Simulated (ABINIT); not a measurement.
# RbCl: electron bands

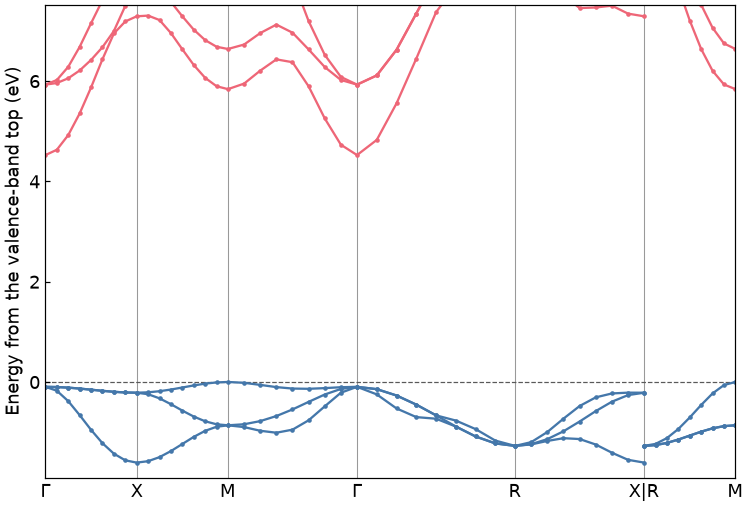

RbCl, cubic, space group Pm3̄m (No. 221), a = 3.936 Å. The bands below were computed with LDA in ABINIT (a plane-wave cutoff of 653 eV). Dots are the computed points. Zero is the top of the valence band.

Along this path the valence-band top lies at M and the conduction-band bottom at Γ. The gap between them is 4.52 eV and indirect; the smallest vertical gap is 4.62 eV, at Γ. The uppermost set of filled bands, three in number, spans 1.6 eV on these lines. LDA as a rule gives too small a gap, so the measured one is probably larger. RbCl normally takes another structure (Fm3̄m).

Measured cost of this study's runs, whether or not they are used above (ABINIT, LDA, RbCl, 2 atoms, cutoff 24 Ha), all on 4 MPI ranks of Arm Neoverse V2, shared host:

| run | k-mesh | wall time |
| --- | --- | --- |
| SCF | 6×6×6 | 5.1 s |
| bands | – | 7.2 s |

Each time is that of one step. Some steps read the files of earlier runs, which need not all be listed here.
